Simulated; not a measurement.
Mo: geometry relaxation

System: Mo (1 atom in the cell).
Method: DFT, PBE, plane waves, PAW, no spin polarisation.

The structure derives from a Materials Project entry. Figures and captions count atoms from 1; the log counts them from 0 in places.

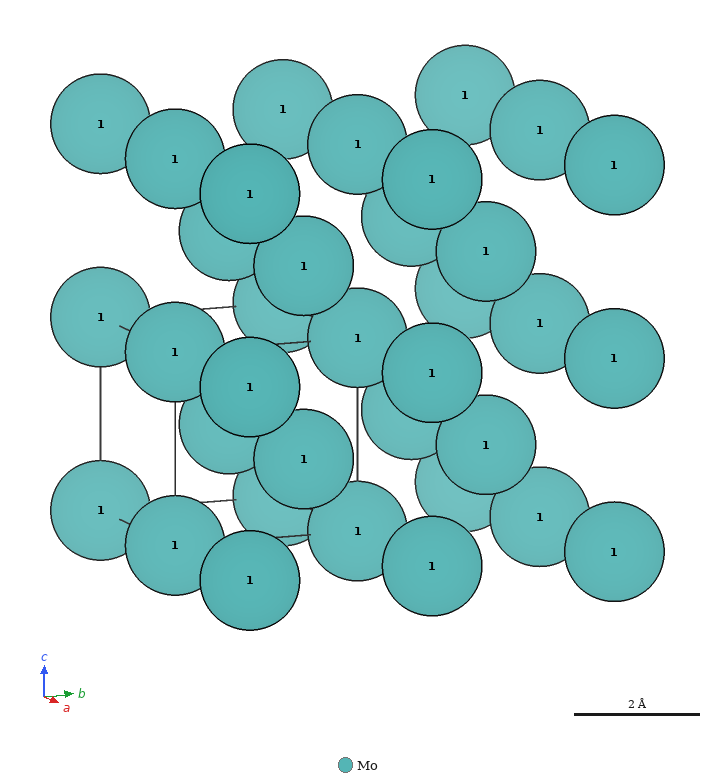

Figure 1. The starting structure (spheres-only view of the cell 2 times as large as that of the calculation, set on its symmetry axes, repeated 2 × 2 × 2, seen slightly off an axis; atoms are numbered from 1 in the order of the input).

Results in brief:

| quantity | value |
| --- | --- |
| outcome | converged |
| space group (tolerance 0.01 Å) | Im-3m (229) |
| electrons treated | 14 |
| free energy | −4955.9979 eV |
| Fermi energy | 20.826 eV |
| gap on the k-point mesh | none (metallic) |
| pressure | −0.02 GPa |
| final volume | 15.82 Å³ |
| largest force (length of the vector) at the end | under 0.001 eV/Å |
| final cell | a = 2.739 Å, b = 2.739 Å, c = 2.739 Å, α = 109.47°, β = 109.47°, γ = 109.47° |
| hardware | 4 threads of Arm Neoverse V2, 112 GiB of memory available, shared host |
| wall time | 1.8 s (CPU time 6 s) |
| peak memory | 0.31 GiB |

Notes:

Settings chosen away from the usual ones: scf.occupations.width removed; scf.occupations.method set to tetrahedron_uncorrected (from gaussian); relax.max_displacement set to 0.05. These settings are looser than, or depart from, a standard set-up, so the numbers are not reference values for this system.

The input:
```yaml
crystal:
  lattice:
    - [-1.58380897, 1.58380897, 1.58380897]
    - [1.58380897, -1.58380897, 1.58380897]
    - [1.58380897, 1.58380897, -1.58380897]
  atoms:
    - { symbol: Mo, position: [0.0, 0.0, 0.0] }
basis:
  ecutwfc: 420
kpoints:
  mp_grid: { grid: [18, 18, 18] }
hamiltonian:
  xc: pbe
scf:
  occupations: { method: tetrahedron_uncorrected }
output:
  forces: true
  eigenvalues: true
  stress: true
relax:
  adjacent_minimum: "off"
  f_tol: 0.005
  max_steps: 80
  cell: { stress_tol: 0.05 }
  max_displacement: 0.05
```

Launch command:
```bash
dft run input.yaml --threads 4 --pin off --max-ram 8192MiB --backend cpu --events-out ev --progress --plain --runs-dir out
```

Log:
```
Warning: relax: with tetrahedron occupations the Hellmann–Feynman forces and the energy need not agree along the walk (scf.occupations.method in the input reference, under Limitations); prefer a smearing scheme for the relaxation and re-run the relaxed geometry with tetrahedron occupations for the final energies/DOS
Engine: dft, aarch64-unknown-linux-gnu
Pseudopotentials: kind: paw
Pseudopotential: Mo, paw, valence charge 14, recommended cutoff 420 eV (normal), Mo.paw
Functional definition: PBE
  parameter kappa = 0.804
  parameter beta = 0.06672455060314922
  exchange = pbe_x(kappa = kappa, mu = beta*pi^2/3)
  correlation = pbe_c(beta = beta)
Crystal: 1 atoms, lattice volume = 15.892 Å³
Basis set: ecut = 420 eV, 321 PW (Γ), exchange–correlation on 40×40×40 points (8 copies of the dense FFT grid, shifted against one another)
Bands: 11, of which v1, the nominal top of the filled ones, is band 7 counted from 1 (6 counted from 0)
Symmetry: 48 space group operations
Space group: Im-3m (ITA 229), of the structure as read, at distance tolerance 2.5e-5 Å
k-points: 195 of 5832
Non-local potential: Mo, projectors of the file, l = 0: 3, l = 1: 2, l = 2: 2, l = 3: 1
PAW form: soft (Blöchl's): semilocal exchange-correlation on the pseudo side does not see the compensation charge
PAW one-centre angular grid: Mo, 590 points (default); XC on 64 Gauss nodes
Initial density: superposition of atomic densities (neutral atoms: chi_scale 0, normalization atom), corrected by the library's trained network
Initial wavefunctions: pseudopotential atomic-orbital guess
Functional: x = pbe(κ = 0.804, μ = 0.2195149727645171), c = pbe(β = 0.06672455060314922)
SCF iter   1: F=—  HF=-4955.997748 eV  |F-HF|=—  |Δ(HF+E_count)|=         —  Δρ=2.90e-3  dr2=8.86e-4  ethr=1.77e-3  ⟨swp⟩=5.7  Hψ=12795  notcnv=0
preconditioner: auto → none  [metal: no gap  n_scr=0 (ndim 8)  ℏωp=22.8 eV  f_vac=0.000]
SCF iter   2: F=—  HF=-4955.997680 eV  |F-HF|=—  |Δ(HF+E_count)|=   6.80e-5  Δρ=1.38e-3  dr2=1.24e-4  ethr=6.33e-6  ⟨swp⟩=2.6  Hψ=5456  notcnv=0  defer=8
SCF iter   3: F=—  HF=-4955.997685 eV  |F-HF|=—  |Δ(HF+E_count)|=   4.93e-6  Δρ=3.50e-4  dr2=1.17e-5  ethr=8.83e-7  ⟨swp⟩=3.0  Hψ=4162  notcnv=0  defer=8
SCF iter   4: F=—  HF=-4955.997685 eV  |F-HF|=—  |Δ(HF+E_count)|=   5.75e-7  Δρ=5.00e-5  dr2=1.30e-7  ethr=8.34e-8  ⟨swp⟩=2.1  Hψ=3358  notcnv=0  defer=8
iter 5 did not close the SCF: its close was put off for the readings that it lacked (scf_convergence_deferred on its scf_iter line)
SCF iter   5: F=-4955.997685 eV  HF=-4955.997685 eV  |F-HF|=1.91e-8  |Δ(HF+E_count)|=   3.30e-8  Δρ=2.03e-5  dr2=2.56e-8  ethr=9.27e-10  ⟨swp⟩=2.1  Hψ=4289  notcnv=0  defer=8
SCF iter   6: F=-4955.997685 eV  HF=-4955.997685 eV  |F-HF|=1.59e-9  |Δ(HF+E_count)|=   9.91e-9  Δρ=6.67e-6  dr2=2.31e-9  ethr=1.83e-10  ⟨swp⟩=2.0  Hψ=7702  notcnv=0
SCF 1 converged in 6 iterations: F = -4955.997685 eV  dr2 = 2.31e-9
  greatest PAW one-centre occupation: 0.998 electrons in one spin orbital (limit 2), on the Mo atom at site 0 (counted from 0), in its partial waves of l = 0
relax step   1: F+E_penalty+E_count = -4955.99768527 eV  Δ(F+E_penalty+E_count) = +0.000e0 eV  max|allowed force component| = 0.000e0 eV/Å  Δτ_max = 0.0000 Å  P = -1.137 GPa  Ω = 15.892 Å³  (6 SCF iters, dr2 threshold 1.00e-7 eV, accepted)
Crystal: 1 atoms, lattice volume = 15.677 Å³
Initial density: handed on by an earlier stage of this run
Initial wavefunctions: those handed on with the density
iter 1 solved again at ethr=3.16e-7 eV; its pass at ethr=3.10e-3 eV (dr2=4.43e-5 eV) is discarded
SCF iter   1: F=—  HF=-4955.996895 eV  |F-HF|=—  |Δ(HF+E_count)|=         —  Δρ=7.80e-4  dr2=3.46e-5  ethr=3.16e-7  ⟨swp⟩=2.2  Hψ=16570  notcnv=0
preconditioner: auto → none  [metal: no gap  n_scr=0 (ndim 8)  ℏωp=23.0 eV  f_vac=0.000]
SCF iter   2: F=—  HF=-4955.996909 eV  |F-HF|=—  |Δ(HF+E_count)|=   1.40e-5  Δρ=4.03e-4  dr2=8.22e-6  ethr=2.47e-7  ⟨swp⟩=2.0  Hψ=2787  notcnv=0
SCF iter   3: F=—  HF=-4955.996914 eV  |F-HF|=—  |Δ(HF+E_count)|=   5.76e-6  Δρ=6.54e-5  dr2=6.47e-7  ethr=5.87e-8  ⟨swp⟩=3.0  Hψ=4053  notcnv=0
SCF iter   4: F=-4955.996914 eV  HF=-4955.996914 eV  |F-HF|=4.06e-9  |Δ(HF+E_count)|=   2.55e-7  Δρ=1.33e-5  dr2=1.02e-8  ethr=7.14e-10  ⟨swp⟩=4.0  Hψ=6908  notcnv=0
SCF 2 converged in 4 iterations: F = -4955.996914 eV  dr2 = 1.02e-8
relax step   2: F+E_penalty+E_count = -4955.99691405 eV  Δ(F+E_penalty+E_count) = +7.712e-4 eV  max|allowed force component| = 0.000e0 eV/Å  Δτ_max = 0.0000 Å  P = +2.425 GPa  Ω = 15.677 Å³  energy of the carried Pulay correction = +6.287e-5 eV  (4 SCF iters, dr2 threshold 1.00e-7 eV, rejected (line search))
Crystal: 1 atoms, lattice volume = 15.823 Å³
iter 1 solved again at ethr=1.45e-7 eV; its pass at ethr=3.10e-3 eV (dr2=2.03e-5 eV) is discarded
SCF iter   1: F=—  HF=-4955.997946 eV  |F-HF|=—  |Δ(HF+E_count)|=         —  Δρ=5.27e-4  dr2=1.60e-5  ethr=1.45e-7  ⟨swp⟩=2.3  Hψ=16586  notcnv=0
preconditioner: auto → none  [metal: no gap  n_scr=0 (ndim 8)  ℏωp=22.9 eV  f_vac=0.000]
SCF iter   2: F=—  HF=-4955.997953 eV  |F-HF|=—  |Δ(HF+E_count)|=   6.66e-6  Δρ=2.72e-4  dr2=3.81e-6  ethr=1.14e-7  ⟨swp⟩=2.0  Hψ=2709  notcnv=0
SCF iter   3: F=—  HF=-4955.997956 eV  |F-HF|=—  |Δ(HF+E_count)|=   3.13e-6  Δρ=4.05e-5  dr2=2.47e-7  ethr=2.72e-8  ⟨swp⟩=3.0  Hψ=4044  notcnv=0
SCF iter   4: F=—  HF=-4955.997955 eV  |F-HF|=—  |Δ(HF+E_count)|=   1.18e-6  Δρ=9.00e-6  dr2=4.35e-9  ethr=1.77e-9  ⟨swp⟩=2.3  Hψ=4057  notcnv=0
SCF iter   5: F=—  HF=-4955.997955 eV  |F-HF|=—  |Δ(HF+E_count)|=  6.28e-11  Δρ=2.84e-6  dr2=9.58e-10  ethr=3.11e-11  ⟨swp⟩=2.0  Hψ=4299  notcnv=0
SCF iter   6: F=—  HF=-4955.997955 eV  |F-HF|=—  |Δ(HF+E_count)|=  3.90e-10  Δρ=5.50e-7  dr2=3.48e-11  ethr=6.85e-12  ⟨swp⟩=2.9  Hψ=4266  notcnv=0
SCF iter   7: F=-4955.997955 eV  HF=-4955.997955 eV  |F-HF|=9.09e-13  |Δ(HF+E_count)|=  1.46e-11  Δρ=4.67e-8  dr2=2.50e-13  ethr=1.00e-12  ⟨swp⟩=5.0  Hψ=7709  notcnv=0
SCF 3 converged in 7 iterations: F = -4955.997955 eV  dr2 = 2.50e-13
relax step   3: F+E_penalty+E_count = -4955.99795498 eV  Δ(F+E_penalty+E_count) = -2.697e-4 eV  max|allowed force component| = 0.000e0 eV/Å  Δτ_max = 0.0000 Å  P = -0.017 GPa  Ω = 15.823 Å³  energy of the carried Pulay correction = +2.016e-5 eV  (7 SCF iters, accepted)
Initial wavefunctions: pseudopotential atomic-orbital guess (no wavefunctions were taken with the density)
iter 1 solved again at ethr=2.38e-8 eV; its pass at ethr=3.10e-3 eV (dr2=3.34e-6 eV) is discarded
SCF iter   1: F=—  HF=-4955.997937 eV  |F-HF|=—  |Δ(HF+E_count)|=         —  Δρ=9.19e-6  dr2=1.86e-9  ethr=2.38e-8  ⟨swp⟩=3.2  Hψ=20157  notcnv=0
SCF iter   2: F=—  HF=-4955.997936 eV  |F-HF|=—  |Δ(HF+E_count)|=   5.22e-7  Δρ=4.60e-6  dr2=4.33e-10  ethr=1.33e-11  ⟨swp⟩=2.1  Hψ=4290  notcnv=0
SCF iter   3: F=-4955.997936 eV  HF=-4955.997936 eV  |F-HF|=1.82e-12  |Δ(HF+E_count)|=  2.86e-10  Δρ=2.93e-7  dr2=7.48e-12  ethr=1.00e-12  ⟨swp⟩=3.9  Hψ=10338  notcnv=0
SCF 4 converged in 3 iterations: F = -4955.997936 eV  dr2 = 7.48e-12
relax step   4: F+E_penalty+E_count = -4955.99793645 eV  Δ(F+E_penalty+E_count) = +1.853e-5 eV  max|allowed force component| = 0.000e0 eV/Å  Δτ_max = 0.0000 Å  P = -0.016 GPa  Ω = 15.823 Å³  stress off target by 1.63e-2 GPa  SCF on the basis re-selected at this cell (its energy is not comparable with the rows above)  (3 SCF iters)
```

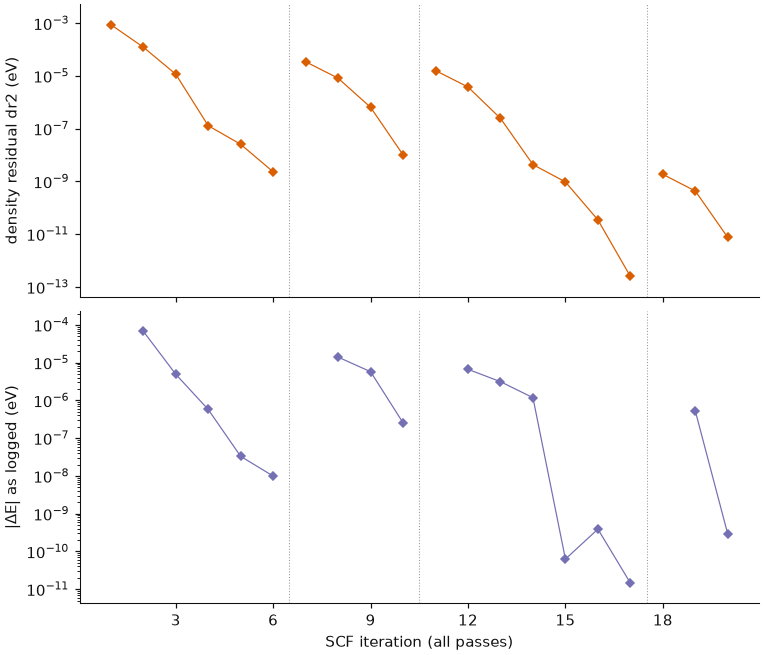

Figure 2. Convergence of the self-consistent field: density residual dr2 and size of the energy change against the SCF iteration. The dotted lines part the SCF passes of the relaxation: geometry steps, rejected trials and re-solves on a re-selected basis. The passes take 6, 4, 7 and 3 iterations.

```
basis re-selected at this cell: Δ(F+E_penalty+E_count) = +1.853e-5 eV, ΔP = +0.001 GPa vs the last step (what re-selecting the basis moved, of the pressure what is left beyond the Pulay correction that the steps carried, after the strain that the cell walked since its last selection, with what the two solves' SCF thresholds leave and, on support functions, any second-order correction that the steps lacked; it is no measure of the basis error at this ecutwfc). This SCF's stress stands 1.63e-2 GPa from its target on what of the cell is left free (relax.cell.stress_tol is 5.00e-2 GPa) and its largest allowed force component is 0.00e0 eV/Å (relax.f_tol is 5.00e-3 eV/Å): within both
SCF converged after 3 iterations
Free energy (F): -4955.997936 eV
Harris-Foulkes:  -4955.997936 eV  (|F-HF|=1.82e-12)
Internal energy: -4955.997935 eV  (E = F + TS)
E sigma→0 (E₀):  -4955.997936 eV
Entropy (-TS):   -0.000002 eV (-0.002 meV/atom)
Fermi energy:    20.826467 eV
--- Per-component energies (eV) ---
  E_band       = -58.897424
  E_kinetic    = 440.503491
  E_local      = -792.375307  (includes V_loc(G=0)·N_el)
  E_nonlocal   = 142.486669
  E_hartree    = 261.621959
  E_xc         = -183.456881
  E_vxc        = -228.964613  (∫ρ·V_xc dr)
  E_paw        = -3201.152882  (= ΣΔE_a)
  E_vpaw       = -143.791565  (= ΣTr[D̂ρ^β])
  E_aug_tail   = 0.000042  (compensation charges beyond the density's cutoff)
  E_ewald      = -1623.625026
  E_smearing   = -0.000002  (= −TS)
  E_closure    = 0.000000  (closes the sum)
  Σ components = -4955.997936   (vs F -4955.997936, Δ=0.00e0)
--- Forces (eV/Å), atoms counted from 1 ---
  atom   1  Mo    -0.00000000     0.00000000     0.00000000
  max |Σ_I F_I| component: 7.40e-32 eV/Å
--- Stress (GPa, compression-positive) ---
       -0.016256       0.000000       0.000000
        0.000000      -0.016256       0.000000
        0.000000      -0.000000      -0.016256
  P = ⅓ Tr σ = -0.0163 GPa (-0.163 kbar)
--- Band table (eV; the first three rows and the last of 195) ---
  k-point 0: bands = ["-40.4815", "-13.7680", "-13.7680", "-13.7680", "13.6212", "19.4627", "19.4627", "19.4627", "22.4409", "22.4409", "35.4857"]
  k-point 1: bands = ["-40.4741", "-13.8114", "-13.7814", "-13.7683", "13.7563", "19.3868", "19.4509", "19.5889", "22.3282", "22.4430", "35.5858"]
  k-point 2: bands = ["-40.4526", "-13.9355", "-13.8199", "-13.7691", "14.1425", "19.1759", "19.3982", "19.9624", "22.0790", "22.4543", "35.8246"]
  k-point 194: bands = ["-40.0525", "-14.6974", "-14.6974", "-14.6974", "15.4647", "15.4647", "24.7090", "24.7090", "24.7090", "29.7645", "29.7645"]
--- Relaxed structure (3 steps of the walk, 2 accepted, 1 SCFs on fresh bases) ---
  F+E_penalty+E_count = -4955.99793645 eV   max|allowed force component| = 0.000e0 eV/Å   (the final SCF, on the basis selected at the relaxed cell)
  cell:  # Å, volume = 15.8225 Å³
    - [-1.5815104233644448, 1.5815104233644448, 1.5815104233644448]
    - [1.5815104233644448, -1.5815104233644448, 1.5815104233644448]
    - [1.5815104233644448, 1.5815104233644448, -1.5815104233644448]
  atoms:
    - { symbol: Mo, position: [0.0, 0.0, 0.0] }
```

Trajectory as extended XYZ (Å, eV, eV/Å), 4 frames, from step=1 to step=4:
```
1
Lattice="-1.5838 1.5838 1.5838 1.5838 -1.5838 1.5838 1.5838 1.5838 -1.5838" Properties=species:S:1:pos:R:3:forces:R:3 step=1 energy=-4955.99769 pressure_GPa=-1.14
Mo    0.0000    0.0000    0.0000    0.0000   0.0000   0.0000
1
Lattice="-1.5767 1.5767 1.5767 1.5767 -1.5767 1.5767 1.5767 1.5767 -1.5767" Properties=species:S:1:pos:R:3:forces:R:3 step=2 energy=-4955.99691 pressure_GPa=2.43 accepted=F
Mo    0.0000    0.0000    0.0000    0.0000   0.0000   0.0000
1
Lattice="-1.5815 1.5815 1.5815 1.5815 -1.5815 1.5815 1.5815 1.5815 -1.5815" Properties=species:S:1:pos:R:3:forces:R:3 step=3 energy=-4955.99795 pressure_GPa=-0.02
Mo    0.0000    0.0000    0.0000    0.0000   0.0000   0.0000
1
Lattice="-1.5815 1.5815 1.5815 1.5815 -1.5815 1.5815 1.5815 1.5815 -1.5815" Properties=species:S:1:pos:R:3:forces:R:3 step=4 energy=-4955.99794 pressure_GPa=-0.02
Mo    0.0000    0.0000    0.0000    0.0000   0.0000   0.0000
```
